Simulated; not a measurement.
# SiH3+ (triplet): the correlation ladder at a displaced geometry (v1), cc-pVDZ

Aim: climb from Hartree-Fock through coupled cluster and multireference methods for SiH3+ (triplet) at one geometry and basis, and see what each rung misses.

Computed with an electronic-structure code, Gaussian basis. Level: cc-pVDZ, core rule «outside noble gas», up to 5 orbitals frozen.

The runs, in order: UHF; CCSD(T) on ROHF; CCSD(T) on UHF; BCCD(T) on ROHF; CISD; CCSDT(Q) on ROHF; CCSDT(Q) on UHF; CASSCF and MRCISD+Q, 6 electrons in 7 orbitals; CASSCF and NEVPT2, 6 electrons in 7 orbitals; Full CI.

21 further runs of the same task are left out: 2 for a known fault of the program, 8 that didn't finish, 11 set aside as unsound or not needed.

## (1) The geometry

The geometry is a PBE0/def2-TZVP stationary point (not a proven minimum) with its atoms shifted at random (size 0.040 Å).

4 atoms, charge 1, spin multiplicity 3.

Atoms are counted from 1 here; the program's logs count them from 0.

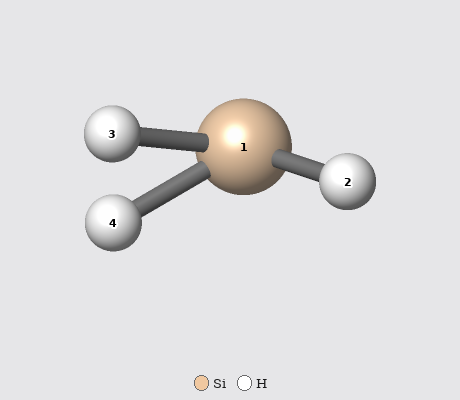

The structure; silicon light orange, hydrogen white; atoms are numbered from 1 in the order of the file.

As a file:

```tsv
atom	x (Å)	y (Å)	z (Å)
Si1	0.0003	0.0674	-0.0758
H2	-0.0005	-1.2419	-0.8317
H3	0.4868	-0.2868	1.4575
H4	-0.4947	-0.3496	1.4873
```

In the tables R marks a restricted open-shell determinant and U an unrestricted one; 'valence' is the active space of 6 electrons in 7 orbitals; energies count from the table's Hartree-Fock row.

## (2) UHF

Input file in.yaml:

```yaml
crystal:
  periodic: [false, false, false]
  atoms:
    - {symbol: Si, position_ang: [0.000303, 0.067411, -0.075832]}
    - {symbol: H, position_ang: [-0.000530, -1.241879, -0.831717]}
    - {symbol: H, position_ang: [0.486755, -0.286833, 1.457456]}
    - {symbol: H, position_ang: [-0.494664, -0.349648, 1.487258]}
basis:
  gaussian: {orbitals: cc-pVDZ}
total_charge: 1
magnetization: {spin_polarized: true, initial_magnetization: 2}
hamiltonian: {xc: hf}
output: {orbitals: {seedname: orbitals}}
```

The run is started by

```sh
dft run in.yaml --threads 1 --pin off --events-out ev --progress --plain --max-ram 2393MiB
```

Standard output:

```text
Functional definition: HF
  name "HF"
  cite "Fock, Z. Phys. 61, 126 (1930) doi:10.1007/BF01340294"
  parent pbe
  exchange = exact_x
  correlation = 0
314 factors; integrals over basis functions are off by at most 1.3e-3 eV
mean field evaluation 1: about -7897.1304 eV, gradient 7.0e0 eV
mean field evaluation 2: about -7897.1334 eV, gradient 7.0e0 eV
mean field evaluation 4: about -7897.8290 eV, gradient 7.2e-1 eV
mean field evaluation 8: about -7897.8459 eV, gradient 1.6e-3 eV
mean field -7897.84587878 eV, -290.2404826930 hartree, gradient 7.9e-6 eV, S^2 2.005815; 0 other end points of the search recorded, 0 dependent functions left out
reference -7897.84587878 eV, -290.2404826930 hartree; 9, 7 occupied and 24, 26 virtual orbitals, 314 factors
Total energy: -7897.84587878 eV, -290.2404826930 hartree
```

Wall time 0.12 s (1 thread of Arm Neoverse V2, shared host).

From the report: ⟨S²⟩ of the determinant 2.006 (pure triplet: 2.00).

## (3) CCSD(T) on ROHF

Edit in.yaml of step 2 so:

```diff
@@ -10,4 +10,3 @@
 total_charge: 1
-magnetization: {spin_polarized: true, initial_magnetization: 2}
-hamiltonian: {xc: hf}
-output: {orbitals: {seedname: orbitals}}
+magnetization: {spin_polarized: false, initial_magnetization: 2}
+correlation: {method: ccsd_t, electrons: outside_noble_gas}
```

Same command.

Standard output, shortened:

```text
Functional definition: HF
  name "HF"
  cite "Fock, Z. Phys. 61, 126 (1930) doi:10.1007/BF01340294"
  parent pbe
[...]
314 factors; integrals over basis functions are off by at most 1.3e-3 eV
[...]
mean field -7897.79389469 eV, -290.2385723127 hartree, gradient 2.7e-6 eV, S^2 2.000000; 0 other end points of the search recorded, 0 dependent functions left out
[...]
5 core orbitals not correlated: weight in the atoms' cores, before any rotation towards them, 1.000 or more for the frozen orbitals, at most 0.000 for the correlated occupied ones
reference -7897.79389469 eV, -290.2385723127 hartree; 4, 2 occupied and 24, 26 virtual orbitals, 314 factors
second order -2.14489796 eV of doubles, -0.03156949 eV of singles
cycle   1  -2.63128044 eV  change   -4.5e-1 eV  update   5.4e-2
[...]
cycle  11  -2.83087890 eV  change   -6.1e-7 eV  update   1.9e-6
perturbative correction -0.06195736 eV, -0.0022768909 hartree
Total energy: -7900.68673095 eV, -290.3448820845 hartree
```

Wall time 0.27 s (1 thread of Arm Neoverse V2, shared host).

From the report: correlation -2.8928 eV; T1 0.022; largest double amplitude 0.04.

## (4) CCSD(T) on UHF

Edit in.yaml of step 3 so:

```diff
@@ -10,3 +10,3 @@
 total_charge: 1
-magnetization: {spin_polarized: false, initial_magnetization: 2}
+magnetization: {spin_polarized: true, initial_magnetization: 2}
 correlation: {method: ccsd_t, electrons: outside_noble_gas}
```

Same command.

Standard output, shortened:

```text
Functional definition: HF
  name "HF"
  cite "Fock, Z. Phys. 61, 126 (1930) doi:10.1007/BF01340294"
  parent pbe
[...]
314 factors; integrals over basis functions are off by at most 1.3e-3 eV
[...]
mean field -7897.84587878 eV, -290.2404826930 hartree, gradient 3.3e-6 eV, S^2 2.005815; 0 other end points of the search recorded, 0 dependent functions left out
5 core orbitals not correlated: weight in the atoms' cores, before any rotation towards them, 1.000 or more for the frozen orbitals, at most 0.000 for the correlated occupied ones
reference -7897.84587878 eV, -290.2404826930 hartree; 4, 2 occupied and 24, 26 virtual orbitals, 314 factors
second order -2.12678333 eV of doubles, -0.00000000 eV of singles
cycle   1  -2.58060009 eV  change   -4.5e-1 eV  update   5.3e-2
[...]
cycle  11  -2.78071072 eV  change   -8.9e-7 eV  update   2.1e-6
perturbative correction -0.06066201 eV, -0.0022292876 hartree
Total energy: -7900.68725151 eV, -290.3449012148 hartree
```

It took 0.27 s on 1 thread of Arm Neoverse V2, shared host.

From the report: ⟨S²⟩ of the determinant 2.006 (pure triplet: 2.00); correlation -2.8414 eV; T1 0.016; largest double amplitude 0.04.

## (5) BCCD(T) on ROHF

Edit in.yaml of step 4 so:

```diff
@@ -10,3 +10,3 @@
 total_charge: 1
-magnetization: {spin_polarized: true, initial_magnetization: 2}
-correlation: {method: ccsd_t, electrons: outside_noble_gas}
+magnetization: {spin_polarized: false, initial_magnetization: 2}
+correlation: {method: bccd_t, electrons: outside_noble_gas}
```

Launched as before.

Standard output, shortened:

```text
Functional definition: HF
  name "HF"
  cite "Fock, Z. Phys. 61, 126 (1930) doi:10.1007/BF01340294"
  parent pbe
[...]
314 factors; integrals over basis functions are off by at most 1.3e-3 eV
[...]
mean field -7897.79389469 eV, -290.2385723127 hartree, gradient 2.7e-6 eV, S^2 2.000000; 0 other end points of the search recorded, 0 dependent functions left out
[...]
5 core orbitals not correlated: weight in the atoms' cores, before any rotation towards them, 1.000 or more for the frozen orbitals, at most 0.000 for the correlated occupied ones
reference -7897.79389469 eV, -290.2385723127 hartree; 4, 2 occupied and 24, 26 virtual orbitals, 314 factors
second order -2.14489796 eV of doubles, -0.03156949 eV of singles
cycle   1  -2.64072909 eV  change   -4.6e-1 eV  update   5.4e-2
[...]
cycle  11  -2.83012990 eV  change   -1.2e-6 eV  update   3.2e-6
perturbative correction -0.06296611 eV, -0.0023139618 hartree
Total energy: -7900.68699069 eV, -290.3448916300 hartree
```

Run time: 0.33 s. Hardware: 1 thread of Arm Neoverse V2, shared host.

From the report: correlation -2.8931 eV; largest double amplitude 0.04.

## (6) CISD

Edit in.yaml of step 5 so:

```diff
@@ -11,2 +11,2 @@
 magnetization: {spin_polarized: false, initial_magnetization: 2}
-correlation: {method: bccd_t, electrons: outside_noble_gas}
+correlation: {active_space: {ras: {orbitals: [2, 2, 24], electrons: 6, max_holes: 2, max_particles: 2}, fixed_orbitals: true}}
```

Launched as before.

Standard output:

```text
Functional definition: HF
  name "HF"
  cite "Fock, Z. Phys. 61, 126 (1930) doi:10.1007/BF01340294"
  parent pbe
  exchange = exact_x
  correlation = 0
314 factors; integrals over basis functions are off by at most 1.3e-3 eV
mean field evaluation 1: about -7897.1093 eV, gradient 7.9e0 eV
mean field evaluation 2: about -7897.1120 eV, gradient 7.9e0 eV
mean field evaluation 4: about -7897.7839 eV, gradient 6.6e-1 eV
mean field evaluation 8: about -7897.7939 eV, gradient 1.7e-3 eV
mean field -7897.79389469 eV, -290.2385723127 hartree, gradient 2.7e-6 eV, S^2 2.000000; 0 other end points of the search recorded, 0 dependent functions left out
reference -7897.79389469 eV, -290.2385723127 hartree; 9, 7 occupied and 24, 26 virtual orbitals, 314 factors
state -7900.55693699 eV, -290.3401122446 hartree
Total energy: -7900.55693699 eV, -290.3401122446 hartree
```

It took 0.3 s on 1 thread of Arm Neoverse V2, shared host.

From the report: 23,248 determinants.

## (7) CCSDT(Q) on ROHF

Edit in.yaml of step 6 so:

```diff
@@ -11,2 +11,2 @@
 magnetization: {spin_polarized: false, initial_magnetization: 2}
-correlation: {active_space: {ras: {orbitals: [2, 2, 24], electrons: 6, max_holes: 2, max_particles: 2}, fixed_orbitals: true}}
+correlation: {method: ccsdt_q, electrons: outside_noble_gas}
```

Launched as before.

Standard output, shortened:

```text
Functional definition: HF
  name "HF"
  cite "Fock, Z. Phys. 61, 126 (1930) doi:10.1007/BF01340294"
  parent pbe
[...]
618 factors; integrals over basis functions are off by at most 2.1e-7 eV
[...]
mean field -7897.79392663 eV, -290.2385734868 hartree, gradient 2.8e-6 eV, S^2 2.000000; 0 other end points of the search recorded, 0 dependent functions left out
[...]
5 core orbitals not correlated: weight in the atoms' cores, before any rotation towards them, 1.000 or more for the frozen orbitals, at most 0.000 for the correlated occupied ones
reference -7897.79392663 eV, -290.2385734868 hartree; 4, 2 occupied and 24, 26 virtual orbitals, 618 factors
second order -2.14491480 eV of doubles, -0.03156969 eV of singles
cycle   1  -2.63126907 eV  change   -4.5e-1 eV  update   5.7e-2
[...]
cycle  15  -2.91251575 eV  change   -1.2e-7 eV  update   1.8e-7
perturbative correction -0.00127885 eV, -0.0000469968 hartree
Total energy: -7900.70772124 eV, -290.3456534634 hartree
```

It took 2.5 s on 1 thread of Arm Neoverse V2, shared host.

From the report: correlation -2.9138 eV; T1 0.023; largest double amplitude 0.04.

## (8) CCSDT(Q) on UHF

Edit in.yaml of step 7 so:

```diff
@@ -10,3 +10,3 @@
 total_charge: 1
-magnetization: {spin_polarized: false, initial_magnetization: 2}
+magnetization: {spin_polarized: true, initial_magnetization: 2}
 correlation: {method: ccsdt_q, electrons: outside_noble_gas}
```

Same command.

Standard output, shortened:

```text
Functional definition: HF
  name "HF"
  cite "Fock, Z. Phys. 61, 126 (1930) doi:10.1007/BF01340294"
  parent pbe
[...]
618 factors; integrals over basis functions are off by at most 2.1e-7 eV
[...]
mean field -7897.84591110 eV, -290.2404838809 hartree, gradient 3.4e-6 eV, S^2 2.005815; 0 other end points of the search recorded, 0 dependent functions left out
5 core orbitals not correlated: weight in the atoms' cores, before any rotation towards them, 1.000 or more for the frozen orbitals, at most 0.000 for the correlated occupied ones
reference -7897.84591110 eV, -290.2404838809 hartree; 4, 2 occupied and 24, 26 virtual orbitals, 618 factors
second order -2.12679966 eV of doubles, -0.00000000 eV of singles
cycle   1  -2.58058863 eV  change   -4.5e-1 eV  update   5.7e-2
[...]
cycle  15  -2.86100338 eV  change   -1.1e-7 eV  update   1.8e-7
perturbative correction -0.00131066 eV, -0.0000481658 hartree
Total energy: -7900.70822514 eV, -290.3456719817 hartree
```

It took 2.5 s on 1 thread of Arm Neoverse V2, shared host.

From the report: ⟨S²⟩ of the determinant 2.006 (pure triplet: 2.00); correlation -2.8623 eV; T1 0.017; largest double amplitude 0.04.

## (9) CASSCF and MRCISD+Q, 6 electrons in 7 orbitals

Edit in.yaml of step 8 so:

```diff
@@ -10,3 +10,3 @@
 total_charge: 1
-magnetization: {spin_polarized: true, initial_magnetization: 2}
-correlation: {method: ccsdt_q, electrons: outside_noble_gas}
+magnetization: {spin_polarized: false, initial_magnetization: 2}
+correlation: {method: fic_mrcisd_q, electrons: outside_noble_gas, active_space: {window: {electrons: 6, orbitals: 7}, shells: [{species: H, l: s, shell: 1}, {species: Si, l: s, shell: 3}, {species: Si, l: p, shell: 3}]}}
```

Launched as before.

Standard output, shortened:

```text
Functional definition: HF
  name "HF"
  cite "Fock, Z. Phys. 61, 126 (1930) doi:10.1007/BF01340294"
  parent pbe
[...]
618 factors; integrals over basis functions are off by at most 2.1e-7 eV
[...]
mean field -7897.79392663 eV, -290.2385734868 hartree, gradient 2.8e-6 eV, S^2 2.000000; 0 other end points of the search recorded, 0 dependent functions left out
reference -7897.79392663 eV, -290.2385734868 hartree; 9, 7 occupied and 24, 26 virtual orbitals, 618 factors
state -7899.12466899 eV, -290.2874773664 hartree
contracted CI cycle   1: correlation 0.00000000 eV, 0.0000000000 hartree, residual 9.14e0 eV
contracted CI cycle   2: correlation -1.44884139 eV, -0.0532439389 hartree, residual 2.01e0 eV
contracted CI cycle   3: correlation -1.51620572 eV, -0.0557195323 hartree, residual 4.49e-1 eV
contracted CI cycle   4: correlation -1.51935147 eV, -0.0558351365 hartree, residual 1.12e-1 eV
contracted CI cycle   5: correlation -1.51954447 eV, -0.0558422295 hartree, residual 2.91e-2 eV
contracted CI cycle   6: correlation -1.51955850 eV, -0.0558427448 hartree, residual 8.25e-3 eV
contracted CI cycle   7: correlation -1.51955954 eV, -0.0558427832 hartree, residual 2.29e-3 eV
contracted CI cycle   8: correlation -1.51955962 eV, -0.0558427862 hartree, residual 5.96e-4 eV
state -7899.12466899 eV, -290.2874773664 hartree; corrected -7900.69538957 eV, -290.3452002830 hartree
Total energy: -7900.69538957 eV, -290.3452002830 hartree
Checks for a lower state left out: starts, orbital_swaps
```

Wall time 2 s (1 thread of Arm Neoverse V2, shared host).

From the report: 1,225 determinants; active occupations 1.97, 1.96, 1.00, 1.00, 0.03, 0.03, 0.01.

## (10) CASSCF and NEVPT2, 6 electrons in 7 orbitals

Input file in.yaml:

```yaml
crystal:
  periodic: [false, false, false]
  atoms:
    - {symbol: Si, position_ang: [0.000303, 0.067411, -0.075832]}
    - {symbol: H, position_ang: [-0.000530, -1.241879, -0.831717]}
    - {symbol: H, position_ang: [0.486755, -0.286833, 1.457456]}
    - {symbol: H, position_ang: [-0.494664, -0.349648, 1.487258]}
basis:
  gaussian: {orbitals: cc-pVDZ}
total_charge: 1
magnetization: {spin_polarized: false, initial_magnetization: 2}
correlation: {method: sc_nevpt2, electrons: outside_noble_gas, active_space: {window: {electrons: 6, orbitals: 7}, shells: [{species: H, l: s, shell: 1}, {species: Si, l: s, shell: 3}, {species: Si, l: p, shell: 3}]}}
```

The command is unchanged.

Standard output:

```text
Functional definition: HF
  name "HF"
  cite "Fock, Z. Phys. 61, 126 (1930) doi:10.1007/BF01340294"
  parent pbe
  exchange = exact_x
  correlation = 0
618 factors; integrals over basis functions are off by at most 2.1e-7 eV
mean field evaluation 1: about -7897.1091 eV, gradient 7.9e0 eV
mean field evaluation 2: about -7897.1120 eV, gradient 7.9e0 eV
mean field evaluation 4: about -7897.7839 eV, gradient 6.7e-1 eV
mean field evaluation 8: about -7897.7939 eV, gradient 1.7e-3 eV
mean field -7897.79392663 eV, -290.2385734868 hartree, gradient 2.8e-6 eV, S^2 2.000000; 0 other end points of the search recorded, 0 dependent functions left out
reference -7897.79392663 eV, -290.2385734868 hartree; 9, 7 occupied and 24, 26 virtual orbitals, 618 factors
state -7899.12466899 eV, -290.2874773664 hartree
state -7899.12466899 eV, -290.2874773664 hartree; corrected -7900.23459136 eV, -290.3282662612 hartree
Total energy: -7900.23459136 eV, -290.3282662612 hartree
Checks for a lower state left out: starts, orbital_swaps
```

Wall time 1.6 s (1 thread of Arm Neoverse V2, shared host).

From the report: 1,225 determinants; active occupations 1.97, 1.96, 1.00, 1.00, 0.03, 0.03, 0.01.

## (11) Full CI

Edit in.yaml of step 10 so:

```diff
@@ -11,2 +11,2 @@
 magnetization: {spin_polarized: false, initial_magnetization: 2}
-correlation: {method: sc_nevpt2, electrons: outside_noble_gas, active_space: {window: {electrons: 6, orbitals: 7}, shells: [{species: H, l: s, shell: 1}, {species: Si, l: s, shell: 3}, {species: Si, l: p, shell: 3}]}}
+correlation: {method: fci, electrons: outside_noble_gas}
```

Launched as before.

Standard output:

```text
Functional definition: HF
  name "HF"
  cite "Fock, Z. Phys. 61, 126 (1930) doi:10.1007/BF01340294"
  parent pbe
  exchange = exact_x
  correlation = 0
618 factors; integrals over basis functions are off by at most 2.1e-7 eV
mean field evaluation 1: about -7897.1091 eV, gradient 7.9e0 eV
mean field evaluation 2: about -7897.1120 eV, gradient 7.9e0 eV
mean field evaluation 4: about -7897.7839 eV, gradient 6.7e-1 eV
mean field evaluation 8: about -7897.7939 eV, gradient 1.7e-3 eV
mean field -7897.79392663 eV, -290.2385734868 hartree, gradient 2.8e-6 eV, S^2 2.000000; 0 other end points of the search recorded, 0 dependent functions left out
mean field evaluation 16: about -7897.8450 eV, gradient 1.6e-1 eV
5 core orbitals not correlated: weight in the atoms' cores, before any rotation towards them, 1.000 or more for the frozen orbitals, at most 0.000 for the correlated occupied ones
reference -7897.79392663 eV, -290.2385734868 hartree; 4, 2 occupied and 24, 26 virtual orbitals, 618 factors
state -7900.70805268 eV, -290.3456656439 hartree
Total energy: -7900.70805268 eV, -290.3456656439 hartree
```

Wall time 39 s (1 thread of Arm Neoverse V2, shared host); peak memory 0.84 GiB.

From the report: 10,732,176 determinants, symmetry A.

## (12) How many determinants matter

Natural occupations of the FCI state about the gap (report; correlated orbitals 1 to 10): 1.955, 1.940, 0.991, 0.984, 0.030, 0.027, 0.023, 0.008, 0.008, 0.006. The count of effectively unpaired electrons, Σ n²(2 − n)², is 2.03; a single determinant of this spin has 2.

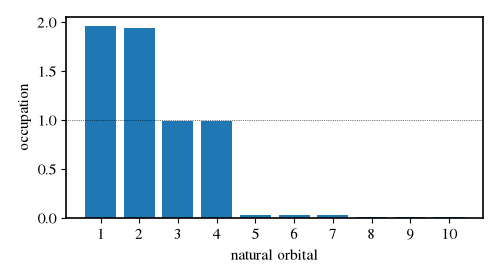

Natural occupations of the FCI state.

## (13) All levels against the top one

The yardstick is full CI for this spin, exact in this basis with these frozen cores. Rows without a time come out of other runs: HF, MP2 and CCSD of CCSD(T), CCSDT of CCSDT(Q), CASSCF and MRCISD of the multireference runs.

Differences are taken before rounding.

```tsv
method	energy from the lowest RHF (kJ/mol)	from FCI (kJ/mol)	time
RHF	0.0	+281.2	
UHF	-5.0	+276.2	
RMP2	-210.0	+71.2	
UMP2	-210.2	+71.0	
CISD	-266.6	+14.6	0.3 s
RCCSD	-273.1	+8.0	
UCCSD	-273.3	+7.9	
RCCSD(T)	-279.1	+2.1	0.27 s
UCCSD(T)	-279.2	+2.0	0.27 s
BCCD(T)	-279.1	+2.0	0.33 s
RCCSDT	-281.0	+0.2	
UCCSDT	-281.1	+0.1	
RCCSDT(Q)	-281.1	0.0	2.5 s
UCCSDT(Q)	-281.2	0.0	2.5 s
CASSCF valence	-128.4	+152.8	
NEVPT2 valence	-235.5	+45.7	1.6 s
MRCISD valence	-275.0	+6.2	
MRCISD+Q valence	-280.0	+1.2	2 s
FCI	-281.2	0	39 s
```

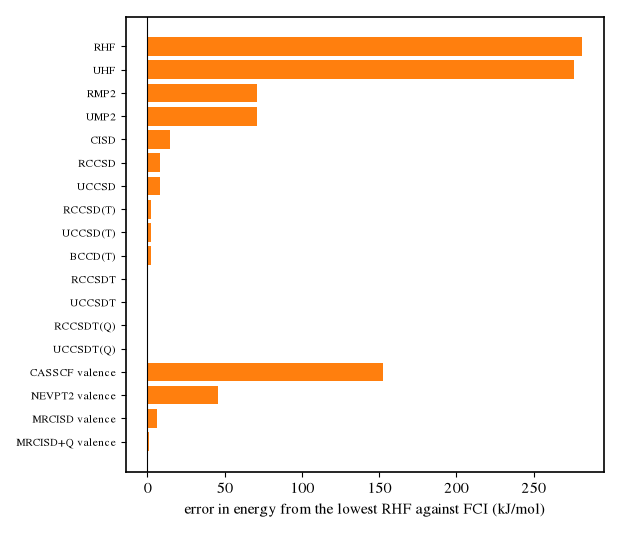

Error of each method against FCI.

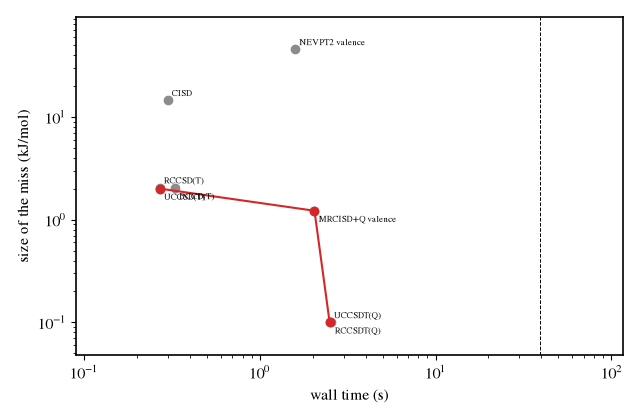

Miss against cost. Red marks the levels that no quicker level drawn beats (of those quicker than the yardstick), and the dashed line is the time of FCI. Misses under 0.1 kJ/mol are drawn at that value. Times are from a shared host.

## (14) Outcome

```
                         quantity                                                                                value
         FCI below the RHF energy                                                                           -2.9142 eV
                    RMP2 from FCI                                                                         +71.2 kJ/mol
                    UMP2 from FCI                                                                         +71.0 kJ/mol
                   RCCSD from FCI                                                                          +8.0 kJ/mol
                RCCSD(T) from FCI                                                                          +2.1 kJ/mol
                UCCSD(T) from FCI                                                                          +2.0 kJ/mol
               RCCSDT(Q) from FCI                                                                           0.0 kJ/mol
               UCCSDT(Q) from FCI                                                                           0.0 kJ/mol
          NEVPT2 valence from FCI                                                                         +45.7 kJ/mol
        MRCISD+Q valence from FCI                                                                          +1.2 kJ/mol
levels within 1 kcal/mol (43 meV)  RCCSD(T), UCCSD(T), BCCD(T), RCCSDT, UCCSDT, RCCSDT(Q), UCCSDT(Q), MRCISD+Q valence
                    T1 diagnostic                                                                                0.022
   effectively unpaired electrons                                                                                 2.03
```

RCCSD(T) misses by +2.1 kJ/mol, 0.7 % of the correlation energy. One determinant dominates. Of the multireference levels listed MRCISD+Q valence comes nearest in total energy (+1.2 kJ/mol), which doesn't show that its space is the better one. These misses are within one basis, not against nature; the frozen cores of restricted and unrestricted runs differ, which can shift their rows.

For cost: UCCSDT(Q) gets within 0.0 kJ/mol in 2.5 s, where FCI took 39 s; the quickest level in the cost chart, UCCSD(T), takes 0.27 s and misses by 2.0 kJ/mol.
